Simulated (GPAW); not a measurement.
Two runs for the Ag L₃ edge of atom 2 in AgI (F-43m). Run A: GPAW, revPBE, full core hole (charged cell), 8-atom cell with 6.5 Å between holes, 3×3×3 k points, dipole transitions, Gaussian full width 2.4 eV up to 4 eV, rising linearly to 3.5 eV at 25 eV. Run B differs in one choice.

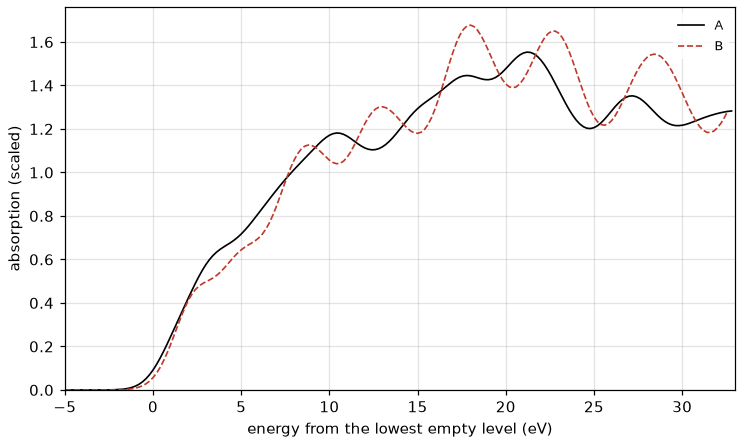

Energy from the lowest empty level; intensity scaled to a mean of 1 over the first 20 eV.

The database entry behind the starting cell differs from later determinations by our own check (about 0.3 % short), so it need not match the best structure at ambient conditions.

Q: What was changed?
a) the volume of the cell
b) the broadening
c) the plane-wave cutoff
d) the size of the supercell

(d): run B changes the supercell atoms from 8 to 2, and the k mesh follows the cell. Against the first run the r.m.s. difference is 11 %. Another feature, at 18.0 eV (1.68), becomes the highest below 24 eV; the one at 21.2 eV is gone. Other settings could leave a like mark; this is the one that was changed.

What the underlying runs cost (GPAW, revPBE, AgI, cutoff 430 eV), all on 4 MPI ranks of Intel Xeon 6975P-C (Granite Rapids), shared host:

| run | atoms | k-mesh | spectrum's k-mesh | empty bands | core hole | wall time |
| --- | --- | --- | --- | --- | --- | --- |
| SCF | 2 | 7×7×7 | – | – | – | 5.7 s |
| core-level spectrum | 8 | 3×3×3 | 3×3×3 | 164 | FCH | 19 s |
| core-level spectrum | 2 | 5×5×5 | 5×5×5 | 44 | FCH | 7 s |

[Hosts, paths, dates, database ids (printed as entryN), source tags and the programs' standing remarks are cut or masked in the printed files.]

[Lists of maxima count a maximum above −3 eV only where it reaches 4 % of the highest in the window and stands out from its surroundings by 2 % of it (1.5 % where it reaches 55 %); shoulders and weaker maxima are passed over, and of the rest the first, up to two pre-edge ones and the few strongest are named.]
